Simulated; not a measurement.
# Formation energy and levels of the vacancy V_B in BP (F-43m)

Wanted: the transition levels of a vacancy in BP (F-43m), from a cell of 54 host atoms with 1 B taken out.

Program: an electronic-structure code. Level of theory: place-levels on r2SCAN runs: charge-transition levels and formation energies with image-charge correction and potential alignment at the atomic sites; PAW set soft_1. Results are calculated unless marked as measured.

## (1) The starting structure

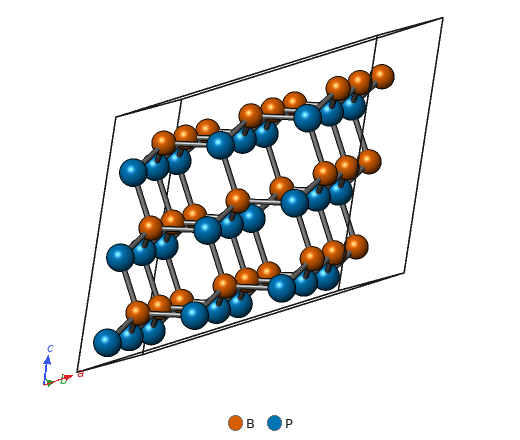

Start, viewed slightly off an axis; boron orange, phosphorus blue.

The cell holds 53 atoms: 26 B and 27 P. Cell: a = 9.912 Å, b = 9.912 Å, c = 9.912 Å, α = 60.0°, β = 60.0°, γ = 60.0°. It derives from BP (space group F-43m). Nearest the centre at fractional (0.667, 0.333, 0.667): P40 at 2.02 Å, P22 at 2.02 Å, P24 at 2.02 Å, P28 at 2.02 Å, B25 at 3.30 Å, B9 at 3.30 Å, B29 at 3.30 Å, B5 at 3.30 Å.

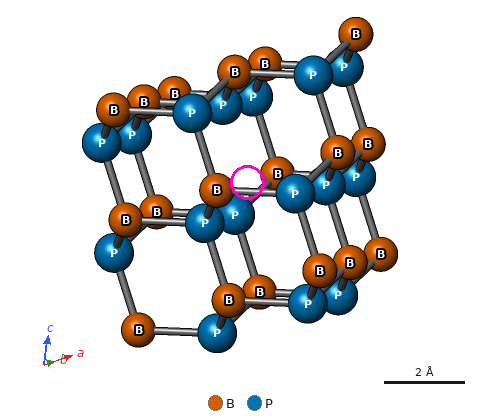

The atoms within 5 Å of the centre. A ring marks the centre wherever it is empty.

Coordinates:

```xyz
53
Lattice="0.0000 7.0087 7.0087 7.0087 0.0000 7.0087 7.0087 7.0087 0.0000" Properties=species:S:1:pos:R:3 pbc="T T T"
B     0.0000    0.0000    0.0000
P     3.5043    3.5043    3.5043
B     2.3362    2.3362    0.0000
P     5.8406    5.8406    3.5043
B     4.6725    4.6725    0.0000
P     8.1768    8.1768    3.5043
B     2.3362    0.0000    2.3362
P     5.8406    3.5043    5.8406
B     4.6725    2.3362    2.3362
P     8.1768    5.8406    5.8406
B     7.0087    4.6725    2.3362
P    10.5130    8.1768    5.8406
B     4.6725    0.0000    4.6725
P     8.1768    3.5043    8.1768
B     7.0087    2.3362    4.6725
P    10.5130    5.8406    8.1768
B     9.3449    4.6725    4.6725
P    12.8493    8.1768    8.1768
B     0.0000    2.3362    2.3362
P     3.5043    5.8406    5.8406
B     2.3362    4.6725    2.3362
P     5.8406    8.1768    5.8406
B     4.6725    7.0087    2.3362
P     8.1768   10.5130    5.8406
B     2.3362    2.3362    4.6725
P     5.8406    5.8406    8.1768
B     4.6725    4.6725    4.6725
P     8.1768    8.1768    8.1768
B     7.0087    7.0087    4.6725
P    10.5130   10.5130    8.1768
B     4.6725    2.3362    7.0087
P     8.1768    5.8406   10.5130
B     7.0087    4.6725    7.0087
P    10.5130    8.1768   10.5130
B     9.3449    7.0087    7.0087
P    12.8493   10.5130   10.5130
B     0.0000    4.6725    4.6725
P     3.5043    8.1768    8.1768
B     2.3362    7.0087    4.6725
P     5.8406   10.5130    8.1768
B     4.6725    9.3449    4.6725
P     8.1768   12.8493    8.1768
B     2.3362    4.6725    7.0087
P     5.8406    8.1768   10.5130
B     4.6725    7.0087    7.0087
P     8.1768   10.5130   10.5130
P    10.5130   12.8493   10.5130
B     4.6725    4.6725    9.3449
P     8.1768    8.1768   12.8493
B     7.0087    7.0087    9.3449
P    10.5130   10.5130   12.8493
B     9.3449    9.3449    9.3449
P    12.8493   12.8493   12.8493
```

Screening for the image-charge correction: ε∞ = 9.31, ε0 = 9.42, computed on the host (DFPT, PBEsol, on the r2SCAN cell), and a cell off the functional's own equilibrium shifts the ionic part.

The relaxed host is scaled by +3.0 % along all axes; the dielectric constants are those of the unstrained host.

The cell's shortest repeat is 9.9 Å.

## (2) What was run first

A transition level is the Fermi level at which two charge states cost the same, so each charge needs its own total energy, at its own relaxed structure.

Each atom starts 0.05 Å or so off its site in a random direction: a symmetric start keeps its symmetry, and would miss off-centre moves and Jahn–Teller distortions. Forces are taken on a 2×2×2 shifted mesh. The cell holds 3 electrons more than the neutral one, with a uniform background that keeps it neutral on the whole.

The sampling was tested on the host first: at the k-points planned (1x1x1 shifted 0.25 0.25 0.25) its energy lies 0.141 eV an atom from the dense-mesh value, so the final energies take a denser sampling.

One state's input; the others differ in charge, spin, start and seed, and in occupations where the table says so.

File qm3.relax/input.yaml:

```yaml
crystal:
  lattice:
    - [0.0, 2.33623097, 2.33623097]
    - [2.33623097, 0.0, 2.33623097]
    - [2.33623097, 2.33623097, 0.0]
  atoms:
    - { symbol: B, position: [0.0, 0.0, 0.0] }
    - { symbol: P, position: [0.75, 0.75, 0.75] }
  supercell: [3, 3, 3]
  defects: [{ vacancy: 46 }]
total_charge: -3
basis:
  ecutwfc: 500
  xc_grid: 2
hamiltonian:
  xc: r2scan
  pseudopotentials: { kind: paw, paw: { folder: soft_1 } }
kpoints:
  mp_grid: { grid: [2, 2, 2], shift: [0.5, 0.5, 0.5] }
scf:
  occupations: { method: fixed }
  max_iter: 80
output:
  forces: true
  charged_corrections: { epsilon: 9.31, static_epsilon: 9.42 }
relax:
  f_tol: 0.02
  max_steps: 80
  random_displacement: { amplitude: 0.05, seed: 1528 }
checkpoint:
  write: "../qm3.relax.run"
  compress: false
  write_wavefunctions: true
  write_every: 100000
```

Command:

```
dft run input.yaml --threads 4 --pin off --max-ram 7536MiB --backend cpu --events-out ev --progress --plain --runs-dir out
```

The run of this state that the levels use, under r2SCAN:

File qm3.point/input.yaml:

```yaml
crystal:
  checkpoint: "../qm3.relax.run"
  host: checkpoint
total_charge: -3
basis:
  ecutwfc: 500
  xc_grid: 2
hamiltonian:
  xc: r2scan
  pseudopotentials: { kind: paw, paw: { folder: soft_1 } }
kpoints:
  mp_grid: { grid: [2, 2, 2], shift: [0.5, 0.5, 0.5] }
scf:
  occupations: { method: fixed }
  max_iter: 80
output:
  forces: true
  eigenvalues: true
  charged_corrections:
    epsilon: 9.31
    static_epsilon: 9.42
    defect_position: [0.666667, 0.333333, 0.666667]
  eigenstates: { localisation: true }
  populations: true
checkpoint:
  read: "../qm3.relax.run"
  write: "../qm3.point.run"
  compress: false
  write_wavefunctions: false
  write_every: 100000
```

Relaxations under r2SCAN at a 2×2×2 shifted mesh; times on 4 threads of Arm Neoverse V1, shared host:

```tsv
charge	moment (μB)	occupations	outcome	steps	largest displacement against the far atoms (Å)	time
−3	0	fixed	converged	5	0.05	2.3 min
−2	1	fixed	converged	9	0.05	13 min
−1	0	fixed	converged	7	0.08	3.9 min
0	1	fixed	converged	6	0.11	8.6 min
+1	0	fixed	converged	6	0.18	2.7 min
−3	2	fixed	converged	8	0.05	11 min
−1	2	fixed	converged	5	0.07	5.3 min
+1	2	fixed	converged	5	0.16	6.2 min
```

Single points under r2SCAN at a 2×2×2 shifted mesh; times on 4 threads of Arm Neoverse V1, shared host:

```tsv
charge	moment (μB)	occupations	outcome	time
−3	0	fixed	converged	24 s
−2	1	fixed	converged	55 s
−1	0	fixed	converged	28 s
0	1	fixed	converged	63 s
+1	0	fixed	converged	28 s
−3	2	fixed	converged	64 s
−1	2	fixed	converged	57 s
+1	2	fixed	converged	57 s
```

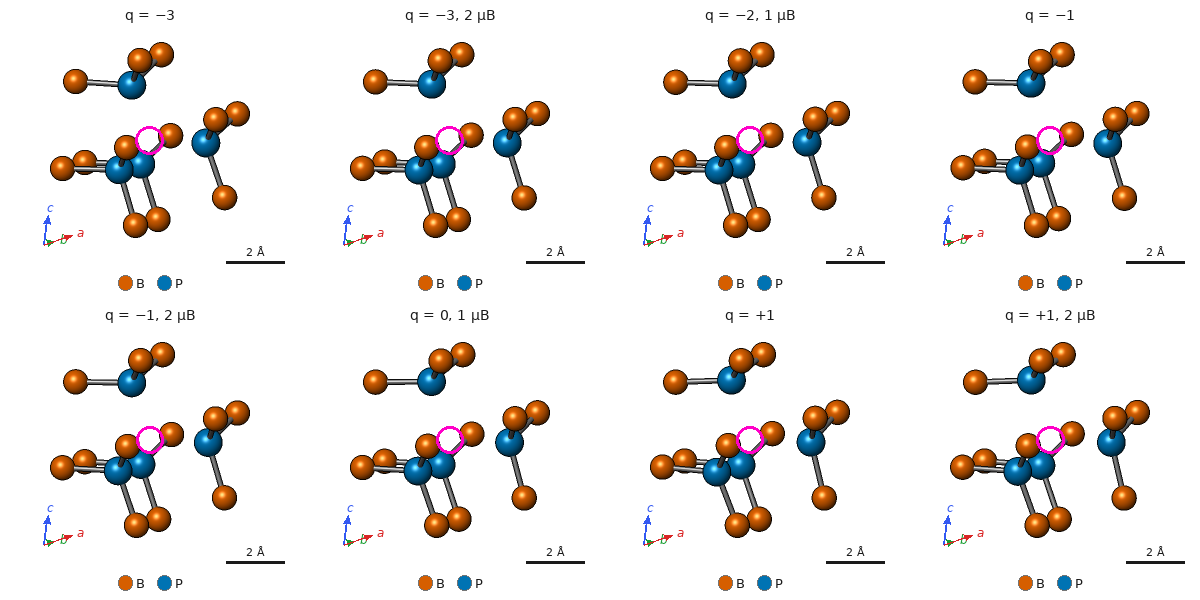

The structures near the centre after relaxation with r2SCAN, by charge. A ring marks the centre wherever it is empty.

Distances (Å) from the ideal centre to the nearest atoms after relaxation with r2SCAN:

```tsv
charge	moment (μB)	1.	2.	3.	4.	5.	6.
−3	0	P 1.99	P 2.00	P 2.01	P 2.01	B 3.29	B 3.29
−3	2	P 2.03	P 2.04	P 2.04	P 2.05	B 3.28	B 3.29
−2	1	P 2.02	P 2.04	P 2.04	P 2.05	B 3.28	B 3.28
−1	0	P 2.05	P 2.07	P 2.07	P 2.08	B 3.26	B 3.27
−1	2	P 2.08	P 2.08	P 2.08	P 2.10	B 3.30	B 3.30
0	1	P 2.11	P 2.12	P 2.12	P 2.13	B 3.29	B 3.29
+1	0	P 2.15	P 2.16	P 2.17	P 2.21	B 3.28	B 3.29
+1	2	P 2.16	P 2.18	P 2.18	P 2.18	B 3.29	B 3.29
```

## (3) place-levels, r2SCAN

A charged cell interacts with its images and the background, and its potential has another zero than the host's. place-levels removes the first by a point-charge model, screened by the static dielectric constant since the ions have relaxed around the charge, and the second by comparing potentials at atoms far from the defect.

The host is a run of the defect-free crystal in the same cutoffs, grids and k-points, so that basis and sampling errors cancel in part in the differences. The host is run in a cell of 2 atoms on a matching mesh. Its band edges are searched through the zone by a band path, so the gap is smaller than, or equal to, that on the mesh. Chemical potentials are energies per atom of B (alpha-rhombohedral (B12)), run with the same functional and cutoff.

File levels.point.yaml:

```yaml
host:
  run: host.point.run
states: [qm3.point.run, qm2_M1.point.run, qm1.point.run, q0_M1.point.run, qp1.point.run, qm3_M2.point.run, qm1_M2.point.run, qp1_M2.point.run]
geometry_from:
  qm3.point.run: qm3.relax.run
  qm2_M1.point.run: qm2_M1.relax.run
  qm1.point.run: qm1.relax.run
  q0_M1.point.run: q0_M1.relax.run
  qp1.point.run: qp1.relax.run
  qm3_M2.point.run: qm3_M2.relax.run
  qm1_M2.point.run: qm1_M2.relax.run
  qp1_M2.point.run: qp1_M2.relax.run
  host.point.run: host.relax.run
chemical_potentials:
  B:
    energy: -156.554104
    dataset: <sha256 of the dataset>
epsilon: 9.31
static_epsilon: 9.42
vertical:
  - { from: qm3.point.run, to: qm3.point_neutral.run }
  - { from: qm2_M1.point.run, to: qm2_M1.point_neutral.run }
  - { from: qm1.point.run, to: qm1.point_neutral.run }
  - { from: qp1.point.run, to: qp1.point_neutral.run }
  - { from: qm3_M2.point.run, to: qm3_M2.point_neutral.run }
  - { from: qm1_M2.point.run, to: qm1_M2.point_neutral.run }
  - { from: qp1_M2.point.run, to: qp1_M2.point_neutral.run }
```

Command:

```
dft place-levels levels.point.yaml -- --threads 4 --pin off --max-ram 7536MiB
```

Numbers of over 12 decimals in the logs are rounded to 6 here.

Output:

```text
[... repeated set-up lines and file paths are left out, and long positions are rounded to six places ...]
(+1/0) 0.310 eV above the valence edge, 1.216 eV under the conduction edge
(0/-1) 0.728 eV above the valence edge, 0.797 eV under the conduction edge
(-1/-2) 1.566 eV above the valence edge (+1.567 eV without the band-filling correction), in the conduction band; not on the lower envelope
(-2/-3) 1.558 eV above the valence edge (+2.055 eV without the band-filling correction), in the conduction band; not on the lower envelope
(-1/-3) 1.562 eV above the valence edge (+1.811 eV without the band-filling correction), in the conduction band: charges between them are lowest nowhere
formation energy of charge +1: +3.740 eV with the Fermi level at the valence edge
formation energy of charge 0: +4.050 eV with the Fermi level at the valence edge
formation energy of charge -1: +4.778 eV with the Fermi level at the valence edge
formation energy of charge -2: +6.344 eV with the Fermi level at the valence edge
formation energy of charge -3: +7.902 eV with the Fermi level at the valence edge
[...]
of vertical[1].to (qm2_M1.point_neutral.run): band_overlap_at_count; stability_check_not_made
  of vertical[2].from (qm1.point.run): band_overlap_at_count; of the run under geometry_from: band_overlap_at_count
  of vertical[2].to (qm1.point_neutral.run): band_overlap_at_count; stability_check_not_made
  of vertical[3].to (qp1.point_neutral.run): band_overlap_at_count; stability_check_not_made
  of vertical[4].from (qm3_M2.point.run): its moments are held at its close (magnetization.spin_locking), by a field of 0.437 eV a Bohr magneton, and its energy and levels are of the state that this holds: a run that lets them go can end lower; [...]
  of vertical[4].to (qm3_M2.point_neutral.run): band_overlap_at_count; stability_check_not_made
  of vertical[5].from (qm1_M2.point.run): stability_check_not_made; [...]
  of vertical[5].to (qm1_M2.point_neutral.run): band_overlap_at_count; stability_check_not_made
  of vertical[6].from (qp1_M2.point.run): its moments are held at its close (magnetization.spin_locking), by a field of 0.137 eV a Bohr magneton, and its energy and levels are of the state that this holds: a run that lets them go can end lower; [...]
  of vertical[6].to (qp1_M2.point_neutral.run): it set out from the moments of a save, which an earlier run chose (saved_moments_taken); band_overlap_at_count; stability_check_not_made
```

Run time: 0.89 s. Hardware: 4 threads of Arm Neoverse V1, shared host.

Levels between the charges placed, in eV above the valence top:

```tsv
	gap (eV)	(+1/0)	(0/−1)	(−1/−2)	(−2/−3)
r2SCAN	1.53	0.31	0.73	1.57	1.56
```

Corrections by state:

```tsv
charge	moment (μB)	image terms and alignment (eV)	band filling (eV)	ε used	over the lowest of its charge, as the program ranks them, band filling apart (eV)
+1	0.0	-0.074	-	9.42	0.000
0	1.0	0.000	-	-	0.000
−1	2.0	0.428	-	9.42	0.000
−2	1.0	1.261	-0.001	9.42	0.000
−3	0.0	2.496	-0.498	9.42	0.000
+1	2.0	-0.062	-	9.42	0.460
−1	0.0	0.438	-	9.42	0.251
−3	2.0	2.364	-	9.42	0.717
```

The charged structures listed were also run neutral, and place-levels reads from each pair, by the potential or the spins, how wide the charge is by which they differ; that can be the carrier of either run.

```tsv
charge	rms radius (Å)	spread where it is widest against the cell (Å)	wide from (Å)	reading
+1	2.3	1.37	1.40	narrow
−1	2.7	1.66	1.40	wide
−2	2.3	1.35	1.40	narrow
−3	2.4	1.43	1.40	wide
```

The neutral runs of these pairs need not share the spin of the lowest neutral state, and very wide values only mean spread over the cell.

From the program's caveats on the states, each cut to its opening words:

- charge +1: its alignment with the host at atomic sites is doubtful: the mean over the far sites moves by -0.1926 eV from their farther parts to their nearer, more than [...]
- charge 0 (1 μB): its alignment with the host at atomic sites is doubtful: the mean over the far sites moves by -0.0530 eV from their farther parts to their nearer, more than [...]
- charge 0 (1 μB), −2 (1 μB), +1 (2 μB), −1, −3 (2 μB): filled levels lie above empty ones at the fixed electron count
- charge 0 (1 μB), −1 (2 μB), −2 (1 μB), +1 (2 μB), −3 (2 μB): flagged: stability check not made
- charge −1 (2 μB): it parts from the run at its places by a charge that spreads by about 1.7 Å along one vector (1.4 Å or more is wide), by its potential at epsilon 9.31, taken [...]
- charge −1 (2 μB): its alignment with the host at atomic sites is doubtful: the mean over the far sites moves by +0.0729 eV from their farther parts to their nearer, more than [...]
- charge −2 (1 μB): it parts from the run that its charge is read beside by 2 carriers, of which the mean alone is read, by its potential at epsilon 9.31, taken for that of held [...]
- charge −2 (1 μB): a band-filling correction moves a carrier to the host's band edge, which changes its energy by -0.001 eV
- charge −2 (1 μB): its alignment with the host at atomic sites is doubtful: the mean over the far sites moves by +0.1817 eV from their farther parts to their nearer, more than [...]
- charge −3: it parts from the run at its places by a charge that spreads by about 1.4 Å along one vector (1.4 Å or more is wide), by its potential at epsilon 9.31, taken [...]
- charge −3: a band-filling correction moves a carrier to the host's band edge, which changes its energy by -0.498 eV
- charge −3: its alignment with the host at atomic sites is doubtful: the mean over the far sites moves by +0.2814 eV from their farther parts to their nearer, more than [...]
- charge +1 (2 μB): its alignment with the host at atomic sites is doubtful: the mean over the far sites moves by -0.1600 eV from their farther parts to their nearer, more than [...]
- charge +1 (2 μB): its moments are held at its close (magnetization.spin_locking), by a field of 0.137 eV a Bohr magneton, and its energy and levels are of the state that this [...]

The host's formation energy from the elements is -0.438 eV per atom at this strain; it sets how far the chemical potentials can move.

Limit set by the element alone; other compounds of these elements are not counted. Chemical potentials from the elements' reference states: B 0.00 eV, P -0.88 eV. Formation energies (B-rich), with the Fermi level at the valence top and at the conduction bottom (gap 1.53 eV):

```tsv
charge	at valence top (eV)	at conduction bottom (eV)	correction included (eV)
+1	3.74	5.27	-0.07
0	4.05	4.05	0.00
−1	4.78	3.25	0.43
−2	6.34	3.29	1.26
−3	7.90	3.33	2.00
```

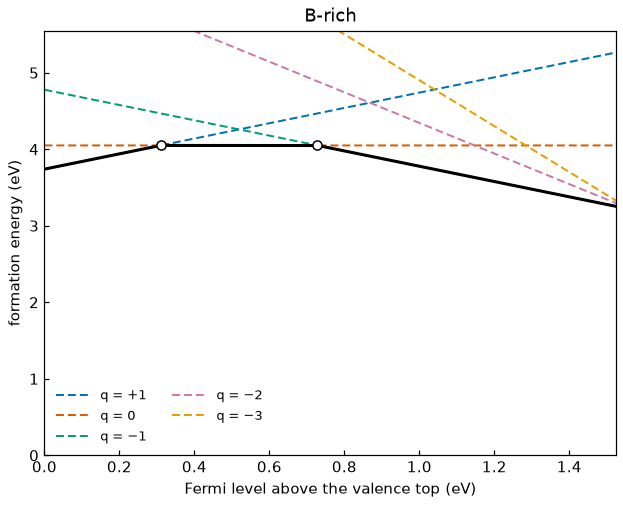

Formation energy against Fermi level; the thick line follows the lowest charge state and circles mark the transition levels.

Limit set by the element alone; other compounds of these elements are not counted. Chemical potentials from the elements' reference states: P 0.00 eV, B -0.88 eV. Formation energy by charge state (P-rich; gap 1.53 eV):

```tsv
charge	at valence top (eV)	at conduction bottom (eV)	correction included (eV)
+1	2.86	4.39	-0.07
0	3.17	3.17	0.00
−1	3.90	2.38	0.43
−2	5.47	2.42	1.26
−3	7.03	2.45	2.00
```

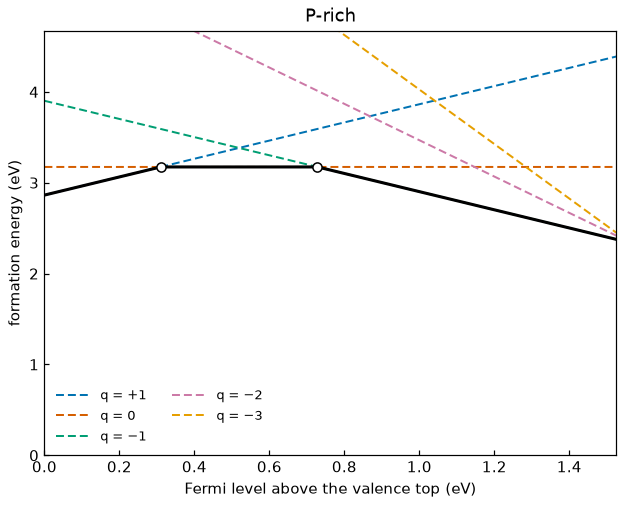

Formation energy against Fermi level; the thick line follows the lowest charge state and circles mark the transition levels.

## (4) Outcome

```yaml
gap_of_the_host: 1.53 eV (r2SCAN)
level_plus_1_over_0: 0.31 eV above the valence top
level_0_minus_1: 0.73 eV above the valence top
level_minus_1_minus_2: 1.57 eV above the valence top, past the conduction bottom, not a change between lowest states (1.57 eV above the valence top without the band-filling term)
level_minus_2_minus_3: 1.56 eV above the valence top, past the conduction bottom, not a change between lowest states (2.05 eV above the valence top without the band-filling term)
lowest_of_the_charges_placed_just_above_the_valence_top_0p02_ev: +1
lowest_of_the_charges_placed_just_below_the_conduction_bottom_0p02_ev: −1
lowest_formation_energy_at_mid_gap_of_the_charges_run_b_rich: 4.02 eV
lowest_formation_energy_at_mid_gap_of_the_charges_run_p_rich: 3.14 eV
```

In words: Of the charges placed (−3, −2, −1, 0 and +1), the lowest changes at 0.31 eV (+1/0) and 0.73 eV (0/−1) above the valence top, in a gap of 1.53 eV. Charges above +1 were not placed, so these runs say nothing of levels that involve them. States placed: +1 at 0 μB and 2 μB; 0 at 1 μB; −1 at 2 μB and 0 μB; −2 at 1 μB; −3 at 0 μB and 2 μB. Other spin states or structures, where not listed, weren't placed. The program finds carriers beyond a band edge of the host and adds a band-filling term at charge −3 (-0.50 eV); steps to such a charge show no bound level, and a defect level inside a band would be read the same way. Corrections reach 2.5 eV, so the cell is small for these charges and their levels are rough. The program doubts the alignment of potentials for at least one state, a sign that the cell is small. Keep in mind: r2SCAN makes the gap too small and tends to spread out bound carriers.

[Logs are printed without paths, hosts, clocks, repeated set-up lines and the standing remarks that a program may print on its own settings, such as how far it seeks lower states.]

[Hosts, paths, dates, database ids (printed as entryN), source tags and the programs' standing remarks are cut or masked in the printed files.]

[Where a table of states has a column of steps, it counts the stored structures, which are thinned; the runs took as many ionic steps or more.]

[A defect's name tells the site on which it was built; relaxed atoms can leave that site.]

[For some hosts the program warned that the k-mesh of the response run may be too coarse for force constants and the static dielectric constant; such warnings are not shown here.]
